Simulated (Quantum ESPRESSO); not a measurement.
## HfS2 (P-3m1): modes at Γ and the response to a field

Which modes does HfS2 (P-3m1) have at the zone centre?

Method: DFT LDA, scalar-relativistic, plane waves, PseudoDojo norm-conserving pseudopotentials, in Quantum ESPRESSO 7.5.

**What experiment says.**

For HfS2, 1T layered (bulk crystal), “Stress-Tuned Optical Transitions in Layered 1T-MX2 (M=Hf, Zr, Sn; X=S, Se) Crystals” (2022, pmc:9565717) quotes earlier work: lattice constant a (a, quoted experimental value) 3.63 Å [Literature value; measurement temperature not stated.]; lattice constant c (c, quoted experimental value) 5.86 Å [Literature value; measurement temperature not stated.].

For HfS2, 1T (CVT-grown single crystal with iodine transport agent, 300 K), “The effect of temperature and excitation energy on Raman scattering in bulk HfS2” (2022, arxiv:2212.05924) gives, by Raman scattering, 1.96 eV excitation: Raman mode (Eg (in-plane) at Gamma) 260.8 cm⁻¹; Raman mode (A1g (out-of-plane) at Gamma) 337.4 cm⁻¹.

### Step 1. The structure

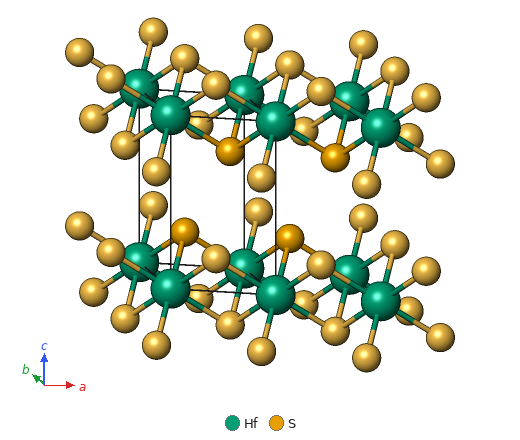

The cell as given, slightly off an axis (hafnium teal, sulfur orange). 2×1×1 cells are drawn. Some periodic images of atoms are drawn too.

### Step 2. A probe with smearing

Before anything dear is run, a loose run with smearing shows whether this is a metal and how far the cell is from rest.

File probe.in:

```
 &control
    calculation='scf',
    prefix='x',
    outdir='./tmp',
    pseudo_dir='./pseudo',
    tprnfor=.true.,
    tstress=.true.,
    verbosity='high',
 /
 &system
    ibrav=4,
    celldm(1)=6.87796849,
    celldm(3)=1.66376956,
    nat=3,
    ntyp=2,
    ecutwfc=58.0,
    occupations='smearing',
    smearing='gaussian',
    degauss=0.01,
 /
 &electrons
    conv_thr=1.0d-07,
    mixing_beta=0.7,
    electron_maxstep=100,
 /
ATOMIC_SPECIES
 Hf    178.4900  Hf.upf
 S      32.0600  S.upf
ATOMIC_POSITIONS crystal
 Hf     0.000000000   0.000000000   0.000000000
 S      0.666666670   0.333333330   0.763952050
 S      0.333333330   0.666666670   0.236047950
K_POINTS automatic
 6 6 4 0 0 0
```

Launch:

```bash
$ OMP_NUM_THREADS=1 mpirun -n 4 pw.x -nk 4 -in probe.in > probe.out
```

What it wrote:

```text
[banners, grids, parts of the stress and lines that vanish by symmetry left out]
Program PWSCF v.7.5
     bravais-lattice index     =            4
     lattice parameter (alat)  =       6.8780  a.u.
[...]
kinetic-energy cutoff     =      58.0000  Ry
     charge density cutoff     =     232.0000  Ry
     scf convergence threshold =      1.0E-07
[...]
Exchange-correlation= SLA  PW   NOGX NOGC
                           (   1   4   0   0   0   0   0)
[...]
12 Sym. Ops., with inversion, found
[...]
(     0          1          0      )
                  (     0          0          1      )
[...]
(  0.0000000  1.0000000  0.0000000 )
                  (  0.0000000  0.0000000  1.0000000 )
[...]
(    -1         -1          0      )
                  (     0          0         -1      )
[...]
(    -1          0          0      )
                  (     0          0          1      )
[...]
( -0.8660254 -0.5000000  0.0000000 )
                  (  0.0000000  0.0000000  1.0000000 )
[...]
number of k points=    24  Gaussian smearing, width (Ry)=  0.0100
[...]
End of self-consistent calculation
[...]
the Fermi energy is     6.9930 ev
!    total energy              =    -157.47631877 Ry
[...]
convergence has been achieved in   8 iterations
[...]
atom    1 type  1   force =     0.00000000    0.00000000    0.00000000
     atom    2 type  2   force =    -0.00000000   -0.00000000    0.01198707
     atom    3 type  2   force =     0.00000000    0.00000000   -0.01198707
[...]
Total force =     0.016952     Total SCF correction =     0.000301
[...]
total   stress  (Ry/bohr**3)                   (kbar)     P=      -45.36
[...]
XML data file, charge density, pseudopotentials, collected wavefunctions

   JOB DONE.
```

Wall time 6.5 s (4 MPI ranks of Arm Neoverse V1, shared host).

Read from the output:

```yaml
volume_per_atom: 23.16 Å³
pressure: -4.536 GPa
gap_on_the_k_mesh: 1.072 eV
```

A gap of 1.1 eV opens on this mesh, so the crystal is taken as an insulator; the start stands at -4.5 GPa.

### Step 3. Relaxing the cell and atoms

The relaxation runs at a cutoff a fifth above that of the response, since stress converges more slowly with the basis than frequencies do. Forces and stress are brought to rest with tight thresholds.

File relax.in:

```
 &control
    calculation='vc-relax',
    prefix='x',
    outdir='./tmp',
    pseudo_dir='./pseudo',
    tprnfor=.true.,
    tstress=.true.,
    forc_conv_thr=2.0d-05,
    etot_conv_thr=1.0d-07,
    nstep=40,
 /
 &system
    ibrav=4,
    celldm(1)=6.87796849,
    celldm(3)=1.66376956,
    nat=3,
    ntyp=2,
    ecutwfc=70,
    occupations='fixed',
    nbnd=14,
 /
 &electrons
    conv_thr=1.0d-11,
    mixing_beta=0.7,
    electron_maxstep=100,
 /
 &ions
 /
 &cell
    press_conv_thr=0.2,
 /
ATOMIC_SPECIES
 Hf    178.4900  Hf.upf
 S      32.0600  S.upf
ATOMIC_POSITIONS crystal
 Hf     0.000000000   0.000000000   0.000000000
 S      0.666666670   0.333333330   0.763952050
 S      0.333333330   0.666666670   0.236047950
K_POINTS automatic
 9 9 4 0 0 0
```

Launch:

```bash
$ OMP_NUM_THREADS=1 mpirun -n 4 pw.x -nk 4 -in relax.in > relax.out
```

What it wrote:

```text
[banners, grids, parts of the stress and lines that vanish by symmetry left out]
[banner, memory and clock lines left out]
Program PWSCF v.7.5

[...]
kinetic-energy cutoff     =      70.0000  Ry
     charge density cutoff     =     280.0000  Ry
     scf convergence threshold =      1.0E-11
[...]
energy convergence thresh.=      1.0E-07
     force convergence thresh. =      2.0E-05
     press convergence thresh. =      2.0E-01
     Exchange-correlation= SLA  PW   NOGX NOGC
                           (   1   4   0   0   0   0   0)
[...]
12 Sym. Ops., with inversion, found
[...]
number of k points=    43
[...]
End of self-consistent calculation
[...]
highest occupied, lowest unoccupied level (ev):     6.4794    7.5530
!    total energy              =    -157.47717763 Ry
[...]
convergence has been achieved in  14 iterations
[...]
atom    1 type  1   force =     0.00000000    0.00000000    0.00000000
     atom    2 type  2   force =     0.00000000    0.00000000    0.01172988
     atom    3 type  2   force =     0.00000000    0.00000000   -0.01172988
     Total force =     0.016589     Total SCF correction =     0.000004
[...]
total   stress  (Ry/bohr**3)                   (kbar)     P=      -46.06
[...]
number of bfgs steps    =   0
[...]
CELL_PARAMETERS (alat=  6.87796849)
[...]
ATOMIC_POSITIONS (crystal)
Hf               0.0000000000        0.0000000000        0.0000000000
S                0.6666666700        0.3333333300        0.7649770883
S                0.3333333300        0.6666666700        0.2350229117
[...]
New effective cutoffs (rho, wfc):  284.66   71.25
[...]
End of self-consistent calculation
[...]
highest occupied, lowest unoccupied level (ev):     6.7592    7.8209
!    total energy              =    -157.47991404 Ry
[...]
convergence has been achieved in  13 iterations
[...]
atom    1 type  1   force =     0.00000000    0.00000000    0.00000000
     atom    2 type  2   force =     0.00000000    0.00000000   -0.00171103
     atom    3 type  2   force =     0.00000000    0.00000000    0.00171103
     Total force =     0.002420     Total SCF correction =     0.000000
[...]
total   stress  (Ry/bohr**3)                   (kbar)     P=      -20.83
[...]
number of bfgs steps    =   1
[...]
CELL_PARAMETERS (alat=  6.87796849)
[...]
ATOMIC_POSITIONS (crystal)
Hf               0.0000000000        0.0000000000        0.0000000000
[...]
New effective cutoffs (rho, wfc):  289.33   72.42
[...]
End of self-consistent calculation
[...]
highest occupied, lowest unoccupied level (ev):     7.0249    8.0334
!    total energy              =    -157.48072841 Ry
[...]
convergence has been achieved in  12 iterations
[...]
atom    1 type  1   force =     0.00000000    0.00000000    0.00000000
     atom    2 type  2   force =     0.00000000    0.00000000   -0.01054242
     atom    3 type  2   force =    -0.00000000    0.00000000    0.01054242
     Total force =     0.014909     Total SCF correction =     0.000002
[...]
total   stress  (Ry/bohr**3)                   (kbar)     P=       -0.97
[...]
number of bfgs steps    =   2
[...]
CELL_PARAMETERS (alat=  6.87796849)
[...]
ATOMIC_POSITIONS (crystal)
[...]
number of bfgs steps    =  10
[...]
highest occupied, lowest unoccupied level (ev):     8.3898    8.9929
!    total energy              =    -157.48291838 Ry
[...]
convergence has been achieved in  10 iterations
[...]
Total force =     0.004419     Total SCF correction =     0.000000
[...]
total   stress  (Ry/bohr**3)                   (kbar)     P=       -0.93
[...]
number of bfgs steps    =  11
[...]
highest occupied, lowest unoccupied level (ev):     8.3171    8.9516
!    total energy              =    -157.48297119 Ry
[...]
convergence has been achieved in   8 iterations
[...]
Total force =     0.002058     Total SCF correction =     0.000005
[...]
total   stress  (Ry/bohr**3)                   (kbar)     P=       -1.08
[...]
number of bfgs steps    =  12
[...]
New effective cutoffs (rho, wfc):  317.12   79.50
[...]
highest occupied, lowest unoccupied level (ev):     8.2761    8.9302
!    total energy              =    -157.48298082 Ry
[...]
convergence has been achieved in  10 iterations
[...]
atom    2 type  2   force =    -0.00000000   -0.00000000    0.00012021
     atom    3 type  2   force =    -0.00000000   -0.00000000   -0.00012021
     Total force =     0.000170     Total SCF correction =     0.000002
[...]
total   stress  (Ry/bohr**3)                   (kbar)     P=       -0.24
[...]
number of bfgs steps    =  13
[...]
CELL_PARAMETERS (alat=  6.87796849)
[...]
ATOMIC_POSITIONS (crystal)
[...]
New effective cutoffs (rho, wfc):  317.10   79.49
[...]
End of self-consistent calculation
[...]
highest occupied, lowest unoccupied level (ev):     8.2764    8.9310
!    total energy              =    -157.48298090 Ry
[...]
convergence has been achieved in   8 iterations
[...]
atom    1 type  1   force =     0.00000000   -0.00000000    0.00000000
     atom    2 type  2   force =    -0.00000000   -0.00000000    0.00001039
     atom    3 type  2   force =     0.00000000    0.00000000   -0.00001039
     Total force =     0.000015     Total SCF correction =     0.000001
[...]
total   stress  (Ry/bohr**3)                   (kbar)     P=       -0.04
[...]
bfgs converged in  15 scf cycles and  14 bfgs steps
[...]
End of BFGS Geometry Optimization
     Final enthalpy           =    -157.4829809029 Ry
     File ./tmp/x.bfgs deleted, as requested
[...]
CELL_PARAMETERS (alat=  6.87796849)
[...]
ATOMIC_POSITIONS (crystal)
[...]
S                0.6666666700        0.3333333300        0.7459947824
S                0.3333333300        0.6666666700        0.2540052176
[...]
Final scf calculation at the relaxed structure.
[...]
kinetic-energy cutoff     =      70.0000  Ry
     charge density cutoff     =     280.0000  Ry
     scf convergence threshold =      6.0E-13
[...]
press convergence thresh. =      2.0E-01
     Exchange-correlation= SLA  PW   NOGX NOGC
                           (   1   4   0   0   0   0   0)
[...]
12 Sym. Ops., with inversion, found
[...]
number of k points=    43
[...]
c_bands:  1 eigenvalues not converged
     c_bands:  1 eigenvalues not converged
[...]
End of self-consistent calculation
[...]
highest occupied, lowest unoccupied level (ev):     8.2764    8.9310
!    total energy              =    -157.48296966 Ry
[...]
convergence has been achieved in  19 iterations
[...]
atom    1 type  1   force =    -0.00000000    0.00000000   -0.00000000
     atom    2 type  2   force =    -0.00000000   -0.00000000    0.00001000
     atom    3 type  2   force =     0.00000000    0.00000000   -0.00001000
     Total force =     0.000014     Total SCF correction =     0.000002
[...]
total   stress  (Ry/bohr**3)                   (kbar)     P=       -0.06
[...]
XML data file, charge density, pseudopotentials, collected wavefunctions
```

Wall time 3.8 min (4 MPI ranks); 15 min of CPU time.

Step by step:

| step | energy less that of the first step (eV) | largest force (eV/Å) | pressure (GPa) | volume (Å³) |
| --- | --- | --- | --- | --- |
| 1 | 0.0000 | 0.3016 | -4.61 | 69.47 |
| 2 | -0.0372 | 0.0440 | -2.08 | 67.85 |
| 3 | -0.0483 | 0.2711 | -0.10 | 66.51 |
| 4 | -0.0518 | 0.2585 | 0.13 | 66.14 |
| 5 | -0.0557 | 0.2025 | 0.13 | 65.80 |
| 6 | -0.0594 | 0.1117 | 0.01 | 65.35 |
| 7 | -0.0617 | 0.0175 | -0.15 | 64.83 |
| 8 | -0.0636 | 0.0280 | -0.24 | 64.42 |
| 9 | -0.0669 | 0.0671 | -0.30 | 63.83 |
| 10 | -0.0713 | 0.0959 | -0.30 | 63.05 |
| 11 | -0.0761 | 0.1089 | -0.19 | 62.01 |
| 12 | -0.0781 | 0.0803 | -0.09 | 61.54 |
| 13 | -0.0788 | 0.0374 | -0.11 | 61.80 |
| 14 | -0.0790 | 0.0031 | -0.02 | 61.93 |
| 15 | -0.0790 | 0.0003 | 0.00 | 61.92 |
| 16 | -0.0788 | 0.0003 | -0.01 | 61.92 |

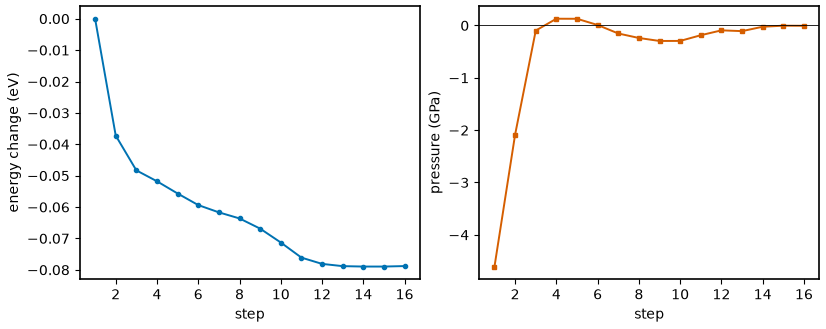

Energy and pressure along the relaxation.

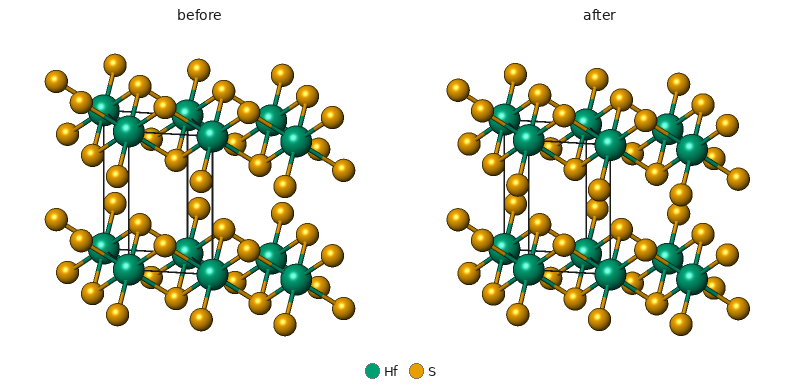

Before and after, at one scale.

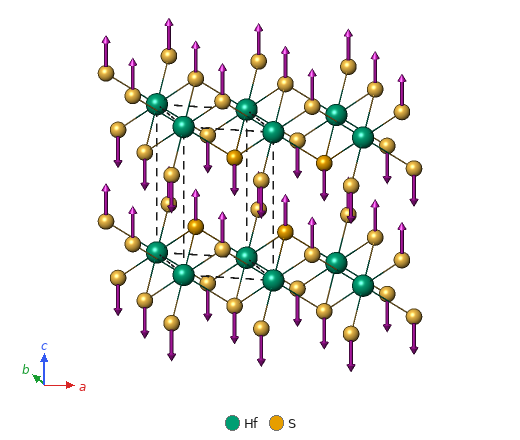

Displacements in the relaxation, exaggerated, measured against the changing cell; the longest in the cell stands for 0.10 Å. 2×1×1 cells are drawn. Some periodic images of atoms are drawn too.

| conventional cell, symmetrised | before | after | change |
| --- | --- | --- | --- |
| a (Å) | 3.640 | 3.549 | -2.5 % |
| b (Å) | 3.640 | 3.549 | -2.5 % |
| c (Å) | 6.056 | 5.675 | -6.3 % |
| volume (Å³/atom) | 23.16 | 20.64 | -10.9 % |

The atoms that moved most (Å, as changes of fractional coordinates times the final cell):

| atom | dx | dy | dz | length |
| --- | --- | --- | --- | --- |
| S2 | 0.000 | 0.000 | -0.102 | 0.102 |
| S3 | 0.000 | 0.000 | 0.102 | 0.102 |

Final coordinates:

```
Hf S
1.0
     3.54950    0.00000    0.00000
    -1.77475    3.07396    0.00000
     0.00000    0.00000    5.67529
Hf S
1 2
Direct
  0.00000 0.00000 0.00000
  0.66667 0.33333 0.74599
  0.33333 0.66667 0.25401
```

The last row of the table of steps is pw.x's closing run on a basis chosen anew for the final cell, so its energy can jump.

This step gave:

* volume per atom: 20.64 Å³
* pressure: -0.005667 GPa
* gap on the k-mesh: 0.6546 eV

The volume changes by -10.9 % from the cell with which this run began.

### Step 4. Ground state

Perturbation theory inherits every error of the wavefunctions, so the threshold is set near the limit of the arithmetic. With a gap, occupations are fixed, which also allows the response to an electric field.

File scf.in:

```
 &control
    calculation='scf',
    prefix='x',
    outdir='./tmp',
    pseudo_dir='./pseudo',
    tprnfor=.true.,
    tstress=.true.,
 /
 &system
    ibrav=4,
    celldm(1)=6.70757894,
    celldm(3)=1.59890003,
    nat=3,
    ntyp=2,
    ecutwfc=58.0,
    occupations='fixed',
    nbnd=14,
 /
 &electrons
    conv_thr=1.0d-12,
    mixing_beta=0.7,
    electron_maxstep=100,
 /
ATOMIC_SPECIES
 Hf    178.4900  Hf.upf
 S      32.0600  S.upf
ATOMIC_POSITIONS crystal
 Hf     0.000000000   0.000000000   0.000000000
 S      0.666666667   0.333333333   0.745994782
 S      0.333333333   0.666666667   0.254005218
K_POINTS automatic
 9 9 4 0 0 0
```

Launch:

```bash
$ OMP_NUM_THREADS=1 mpirun -n 4 pw.x -nk 4 -in scf.in > scf.out
```

What it wrote:

```text
[banners, grids, parts of the stress and lines that vanish by symmetry left out]
[banner, memory and clock lines left out]
Program PWSCF v.7.5

[...]
kinetic-energy cutoff     =      58.0000  Ry
     charge density cutoff     =     232.0000  Ry
     scf convergence threshold =      1.0E-12
[...]
Exchange-correlation= SLA  PW   NOGX NOGC
                           (   1   4   0   0   0   0   0)
[...]
12 Sym. Ops., with inversion, found
[...]
number of k points=    43
[...]
End of self-consistent calculation
[...]
highest occupied, lowest unoccupied level (ev):     8.2765    8.9310
!    total energy              =    -157.48292663 Ry
[...]
convergence has been achieved in  15 iterations
[...]
atom    1 type  1   force =     0.00000000   -0.00000000    0.00000000
     atom    2 type  2   force =    -0.00000000   -0.00000000    0.00000621
     atom    3 type  2   force =     0.00000000   -0.00000000   -0.00000621
     Total force =     0.000009     Total SCF correction =     0.000001
[...]
total   stress  (Ry/bohr**3)                   (kbar)     P=       -0.08
[...]
XML data file, charge density, pseudopotentials, collected wavefunctions
```

Wall time 16 s (4 MPI ranks).

This step gave:

| Quantity | Value |
| --- | --- |
| pressure | -0.007667 GPa |
| gap on the k-mesh | 0.6545 eV |

The cell stands at -0.0077 GPa, close enough for phonons.

(Continued in part 2 of 3.)

[Host names and launcher messages were left out of these logs when they were recorded.]

[Logs are printed without paths, hosts, clocks, repeated set-up lines and the standing remarks that a program may print on its own settings, such as how far it seeks lower states.]

[Hosts, paths, dates, database ids (printed as entryN), source tags and the programs' standing remarks are cut or masked in the printed files.]
